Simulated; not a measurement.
**C₅H₅F₃O₃: one molecule under many settings**

How do the results and run time of C₅H₅F₃O₃ respond when the settings are drawn wide?

Program: an electronic-structure code, Gaussian basis. Level of theory: the settings change from run to run. These are calculated values, not measurements.

### 1 The geometry

The geometry comes from an earlier relaxation with PBE0-D4 in a triple-zeta def2 set; it is a stationary point, not always the lowest conformer.

SMILES `COC(=O)CC(=O)C(F)(F)F`, 16 atoms, charge 0, spin multiplicity 1.

Atoms are counted from 1 here; the program's logs count them from 0.

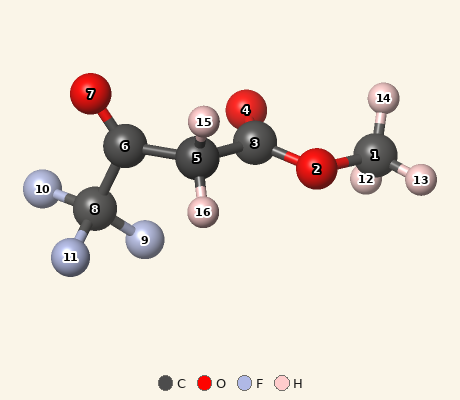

The structure; carbon dark grey, oxygen red, fluorine light blue, hydrogen pink; atoms are numbered from 1 in the order of the file.

### 2 B2GP-PLYP/cc-pVDZ

Set apart from the defaults: charge +1, multiplicity 2, high accuracy, the search for lower states set to full.

in.yaml

```yaml
crystal:
  periodic: [false, false, false]
  atoms:
    - {symbol: C, position_ang: [-1.656529, -0.920724, 2.269778]}
    - {symbol: O, position_ang: [-1.546209, -0.323808, 0.976677]}
    - {symbol: C, position_ang: [-0.345078, 0.167933, 0.681578]}
    - {symbol: O, position_ang: [0.607691, 0.127964, 1.407603]}
    - {symbol: C, position_ang: [-0.355564, 0.812433, -0.687083]}
    - {symbol: C, position_ang: [1.049088, 1.046493, -1.174774]}
    - {symbol: O, position_ang: [1.624142, 2.088861, -1.111931]}
    - {symbol: C, position_ang: [1.729865, -0.167939, -1.853109]}
    - {symbol: F, position_ang: [1.449403, -1.306138, -1.212977]}
    - {symbol: F, position_ang: [3.037844, -0.028761, -1.923251]}
    - {symbol: F, position_ang: [1.242487, -0.277031, -3.099328]}
    - {symbol: H, position_ang: [-0.964274, -1.758038, 2.360901]}
    - {symbol: H, position_ang: [-2.685209, -1.263232, 2.348873]}
    - {symbol: H, position_ang: [-1.434126, -0.188872, 3.046817]}
    - {symbol: H, position_ang: [-0.853636, 1.780815, -0.605675]}
    - {symbol: H, position_ang: [-0.922796, 0.187244, -1.379799]}
basis:
  gaussian: {orbitals: cc-pVDZ}
total_charge: 1
magnetization: {spin_polarized: true, initial_magnetization: 1}
hamiltonian: {xc: {name: B2GP-PLYP}}
accuracy: high
scf: {lower_state_search: full}
```

Launch:

```console
dft run in.yaml --threads 4 --pin off --events-out ev --progress --plain --max-ram 66560MiB --backend cpu
```

What it wrote:

```text
Functional definition: B2GP-PLYP
  name "B2GP-PLYP"
  cite "Karton, Tarnopolsky, Lamère, Schatz & Martin, J. Phys. Chem. A 112, 12868 (2008) doi:10.1021/jp801805p"
  cite "Becke, Phys. Rev. A 38, 3098 (1988) doi:10.1103/PhysRevA.38.3098"
  cite "Lee, Yang & Parr, Phys. Rev. B 37, 785 (1988) doi:10.1103/PhysRevB.37.785"
  parameter a = 0.65
  parameter c = 0.36
  exchange = (1 - a)*b88_x + a*exact_x
  correlation = (1 - c)*lyp_c + c*(mp2_os + mp2_ss)
4266 factors; integrals over basis functions are off by at most 7.7e-8 eV
mean field evaluation 1: about -19497.8492 eV, gradient 5.1e1 eV
mean field evaluation 2: about -19498.1442 eV, gradient 5.1e1 eV
mean field evaluation 4: about -19505.7687 eV, gradient 2.2e1 eV
mean field evaluation 8: about -19507.9591 eV, gradient 1.2e0 eV
mean field evaluation 16: about -19508.0166 eV, gradient 5.5e-2 eV
mean field evaluation 32: about -19508.0167 eV, gradient 5.8e-5 eV
mean field evaluation 64: about -19507.0881 eV, gradient 2.9e0 eV
mean field evaluation 96: about -19508.0167 eV, gradient 3.4e-3 eV
mean field evaluation 128: about -19505.8073 eV, gradient 1.1e1 eV
mean field evaluation 160: about -19507.9830 eV, gradient 3.7e-1 eV
mean field evaluation 192: about -19507.9886 eV, gradient 2.8e-6 eV
mean field -19508.01669502 eV, -716.9063905332 hartree, gradient 4.8e-8 eV, S^2 0.767894; 5 other end points of the search recorded, 0 dependent functions left out
11 core orbitals not correlated: weight in the atoms' cores, before any rotation towards them, 1.000 or more for the frozen orbitals, at most 0.000 for the correlated occupied ones
reference -19508.01671582 eV, -716.9063912976 hartree; 32, 31 occupied and 136, 137 virtual orbitals, 4266 factors
second order -54.13466696 eV of doubles, -0.00000000 eV of singles
Total energy: -19527.50519592 eV, -717.6225797316 hartree
```

It took 71 s on 4 threads of AMD EPYC 7R13, shared host; peak memory 1.7 GiB.

⟨S²⟩ 0.768.

### 3 PBE0/aug-cc-pVTZ

Changes to in.yaml since step 2:

```diff
@@ -20,7 +20,4 @@
 basis:
-  gaussian: {orbitals: cc-pVDZ}
-total_charge: 1
-magnetization: {spin_polarized: true, initial_magnetization: 1}
-hamiltonian: {xc: {name: B2GP-PLYP}}
-accuracy: high
-scf: {lower_state_search: full}
+  gaussian: {orbitals: aug-cc-pVTZ}
+hamiltonian: {xc: {name: PBE0}}
+output: {forces: true}
```

Launch:

```console
dft run in.yaml --threads 4 --pin off --events-out ev --progress --plain --max-ram 66560MiB --backend cuda --devices 0, --max-vram 37GiB
```

What it wrote (excerpt; [...] marks lines left out):

```text
Functional definition: PBE0
  name "PBE0"
  cite "Adamo & Barone, J. Chem. Phys. 110, 6158 (1999) doi:10.1063/1.478522"
  cite "Perdew, Burke & Ernzerhof, Phys. Rev. Lett. 77, 3865 (1996) doi:10.1103/PhysRevLett.77.3865"
  parent pbe
[...]
2595 factors; their error is unknown
[...]
mean field -19545.38639452 eV, -718.2797016599 hartree, gradient 4.2e-5 eV, S^2 0.000000; 0 other end points of the search recorded, 0 dependent functions left out
[...]
reference -19545.38644858 eV, -718.2797036467 hartree; 43, 43 occupied and 578, 578 virtual orbitals, 2595 factors
Total energy: -19545.38644858 eV, -718.2797036467 hartree
Atom 0 at    -1.656529    -0.920724     2.269778 Å, force    -0.015398    -0.027519     0.054523 eV/Å
Atom 1 at    -1.546209    -0.323808     0.976677 Å, force    -0.037866    -0.005880    -0.006071 eV/Å
[...]
Atom 6 at     1.624142     2.088861    -1.111931 Å, force     0.044147     0.076903     0.000635 eV/Å
Atom 7 at     1.729865    -0.167939    -1.853109 Å, force    -0.002482     0.013754     0.003980 eV/Å
Atom 8 at     1.449403    -1.306138    -1.212977 Å, force    -0.001016    -0.030379     0.008709 eV/Å
Atom 9 at     3.037844    -0.028761    -1.923251 Å, force     0.039732    -0.000419    -0.006373 eV/Å
Atom 10 at     1.242487    -0.277031    -3.099328 Å, force    -0.008661    -0.008575    -0.040642 eV/Å
Atom 11 at    -0.964274    -1.758038     2.360901 Å, force    -0.016128     0.017274    -0.003491 eV/Å
Atom 12 at    -2.685209    -1.263232     2.348873 Å, force     0.022805     0.006854     0.000051 eV/Å
Atom 13 at    -1.434126    -0.188872     3.046817 Å, force    -0.006328    -0.014369    -0.017798 eV/Å
Atom 14 at    -0.853636     1.780815    -0.605675 Å, force     0.008042    -0.021075    -0.003072 eV/Å
Atom 15 at    -0.922796     0.187244    -1.379799 Å, force     0.012010     0.014301     0.013972 eV/Å
Dipole moment:    -0.834445    -0.234171     0.163750 e Å
```

It took 7 s on 1 × H100 (card shared with other runs) with 4 threads of AMD EPYC 7R13, shared host; peak host memory 1.3 GiB.

Largest force 0.096 eV/Å, dipole 4.24 D.

### 4 revPBE/ANO-RCC-VTZP

This run has finite nuclei, the search for lower states set to light.

Changes to in.yaml since step 3:

```diff
@@ -20,4 +20,5 @@
 basis:
-  gaussian: {orbitals: aug-cc-pVTZ}
-hamiltonian: {xc: {name: PBE0}}
+  gaussian: {orbitals: ANO-RCC-VTZP, nuclear_model: gaussian}
+hamiltonian: {xc: {name: revPBE}}
+scf: {lower_state_search: light}
 output: {forces: true}
```

Same command.

What it wrote (excerpt; [...] marks lines left out):

```text
Functional definition: revPBE
  name "revPBE"
  cite "Zhang & Yang, Phys. Rev. Lett. 80, 890 (1998) doi:10.1103/PhysRevLett.80.890"
  cite "Perdew, Burke & Ernzerhof, Phys. Rev. Lett. 77, 3865 (1996) doi:10.1103/PhysRevLett.77.3865"
[...]
2617 factors; their error is unknown
[...]
mean field -19574.53123392 eV, -719.3507547528 hartree, gradient 4.0e-5 eV, S^2 0.000000; 0 other end points of the search recorded, 0 dependent functions left out
[...]
reference -19574.53134366 eV, -719.3507587857 hartree; 43, 43 occupied and 357, 357 virtual orbitals, 2617 factors
Total energy: -19574.53134366 eV, -719.3507587857 hartree
Relativity: scalar
Atom 0 at    -1.656529    -0.920724     2.269778 Å, force    -0.092107    -0.225346     0.457917 eV/Å
Atom 1 at    -1.546209    -0.323808     0.976677 Å, force    -0.977680    -0.113438    -0.428432 eV/Å
[...]
Atom 6 at     1.624142     2.088861    -1.111931 Å, force     0.721224     1.398239     0.106566 eV/Å
Atom 7 at     1.729865    -0.167939    -1.853109 Å, force    -0.226487     0.392700     0.299016 eV/Å
Atom 8 at     1.449403    -1.306138    -1.212977 Å, force    -0.220338    -1.107912     0.590661 eV/Å
Atom 9 at     3.037844    -0.028761    -1.923251 Å, force     1.266984     0.137867    -0.061054 eV/Å
Atom 10 at     1.242487    -0.277031    -3.099328 Å, force    -0.458831    -0.074560    -1.211621 eV/Å
Atom 11 at    -0.964274    -1.758038     2.360901 Å, force     0.138594    -0.201997     0.053740 eV/Å
Atom 12 at    -2.685209    -1.263232     2.348873 Å, force    -0.230487    -0.082446     0.030599 eV/Å
Atom 13 at    -1.434126    -0.188872     3.046817 Å, force     0.036405     0.142551     0.203695 eV/Å
Atom 14 at    -0.853636     1.780815    -0.605675 Å, force    -0.125045     0.204557    -0.003781 eV/Å
Atom 15 at    -0.922796     0.187244    -1.379799 Å, force    -0.145086    -0.101342    -0.155081 eV/Å
Dipole moment:    -0.808468    -0.236513     0.162706 e Å
```

It took 9 s on 1 × H100 (card shared with other runs) with 4 threads of AMD EPYC 7R13, shared host; peak host memory 1.3 GiB.

Largest force 1.577 eV/Å, dipole 4.12 D.

### 5 PBE0-DH/6-31++G**

Set apart from the defaults: charge +1, multiplicity 2.

Changes to in.yaml since step 4:

```diff
@@ -20,5 +20,5 @@
 basis:
-  gaussian: {orbitals: ANO-RCC-VTZP, nuclear_model: gaussian}
-hamiltonian: {xc: {name: revPBE}}
-scf: {lower_state_search: light}
-output: {forces: true}
+  gaussian: {orbitals: "6-31++G**"}
+total_charge: 1
+magnetization: {spin_polarized: true, initial_magnetization: 1}
+hamiltonian: {xc: {name: PBE0-DH}}
```

Launch:

```console
dft run in.yaml --threads 4 --pin off --events-out ev --progress --plain --max-ram 66560MiB --backend cpu
```

What it wrote (excerpt; [...] marks lines left out):

```text
Functional definition: PBE0-DH
  name "PBE0-DH"
  cite "Brémond & Adamo, J. Chem. Phys. 135, 024106 (2011) doi:10.1063/1.3604569"
  cite "Perdew, Burke & Ernzerhof, Phys. Rev. Lett. 77, 3865 (1996) doi:10.1103/PhysRevLett.77.3865"
[...]
2078 factors; integrals over basis functions are off by at most 1.2e-3 eV
[...]
mean field -19518.55374431 eV, -717.2936199526 hartree, gradient 5.7e-6 eV, S^2 0.764480; 2 other end points of the search recorded, 0 dependent functions left out
11 core orbitals not correlated: weight in the atoms' cores, before any rotation towards them, 1.000 or more for the frozen orbitals, at most 0.000 for the correlated occupied ones
reference -19518.55379873 eV, -717.2936219526 hartree; 32, 31 occupied and 196, 197 virtual orbitals, 2078 factors
second order -57.61052438 eV of doubles, -0.00000000 eV of singles
Total energy: -19525.75511428 eV, -717.5582654177 hartree
```

Wall time 34 s (4 threads of AMD EPYC 7R13, shared host); peak memory 1.4 GiB.

⟨S²⟩ 0.764.

### 6 wB97X/6-31++G**

Set apart from the defaults: high accuracy.

Changes to in.yaml since step 5:

```diff
@@ -21,4 +21,3 @@
   gaussian: {orbitals: "6-31++G**"}
-total_charge: 1
-magnetization: {spin_polarized: true, initial_magnetization: 1}
-hamiltonian: {xc: {name: PBE0-DH}}
+hamiltonian: {xc: {name: wB97X}}
+accuracy: high
```

Same command.

What it wrote (excerpt; [...] marks lines left out):

```text
Functional definition: wB97X
  name "wB97X"
  cite "Chai & Head-Gordon, J. Chem. Phys. 128, 084106 (2008) doi:10.1063/1.2834918"
  cite "Becke, J. Chem. Phys. 107, 8554 (1997) doi:10.1063/1.475007"
[...]
  # The coefficients of nought are those of the uniform gas.
[...]
      + exact_x_lr(omega)
[...]
      + integral(e_c_pw_opposite_spin*poly(b97_u_opposite, 1, cos1, cos2, cos3, cos4))
5121 factors; integrals over basis functions are off by at most 8.6e-9 eV
765 factors; integrals over basis functions are off by at most 4.5e-9 eV
[...]
mean field -19554.60507535 eV, -718.6184819317 hartree, gradient 3.7e-8 eV, S^2 0.000000; 0 other end points of the search recorded, 0 dependent functions left out
reference -19554.60506744 eV, -718.6184816411 hartree; 43, 43 occupied and 196, 196 virtual orbitals, 5121 factors
Total energy: -19554.60506744 eV, -718.6184816411 hartree
```

Wall time 38 s (4 threads of AMD EPYC 7R13, shared host); peak memory 2.9 GiB.

### 7 revPBE/ANO-RCC-VTZP

Set apart from the defaults: multiplicity 3, a point charge of 2.00 e beside it, D4 dispersion, high accuracy.

Changes to in.yaml since step 6:

```diff
@@ -20,4 +20,5 @@
 basis:
-  gaussian: {orbitals: "6-31++G**"}
-hamiltonian: {xc: {name: wB97X}}
+  gaussian: {orbitals: ANO-RCC-VTZP, point_charges: [{charge: 2.00, position_ang: [7.759, -0.706, 0.077]}]}
+magnetization: {spin_polarized: true, initial_magnetization: 2}
+hamiltonian: {xc: {name: revPBE}, dispersion: d4}
 accuracy: high
```

Launch:

```console
dft run in.yaml --threads 4 --pin off --events-out ev --progress --plain --max-ram 66560MiB --backend cuda --devices 0, --max-vram 37GiB
```

What it wrote (excerpt; [...] marks lines left out):

```text
Functional definition: revPBE
  name "revPBE"
  cite "Zhang & Yang, Phys. Rev. Lett. 80, 890 (1998) doi:10.1103/PhysRevLett.80.890"
  cite "Perdew, Burke & Ernzerhof, Phys. Rev. Lett. 77, 3865 (1996) doi:10.1103/PhysRevLett.77.3865"
[...]
7881 factors; integrals over basis functions are off by at most 3.4e-9 eV
[...]
mean field -19571.42151072 eV, -719.2364745330 hartree, gradient 1.9e-8 eV, S^2 2.004024; 6 other end points of the search recorded, 0 dependent functions left out
reference -19571.42152142 eV, -719.2364749261 hartree; 44, 42 occupied and 356, 358 virtual orbitals, 7881 factors
Total energy: -19572.70034502 eV, -719.2834708266 hartree
Relativity: scalar
```

It took 59 s on 1 × H100 (card shared with other runs) with 4 threads of AMD EPYC 7R13, shared host; peak host memory 2.4 GiB.

⟨S²⟩ 2.004.

(Continued in part 2 of 2.)
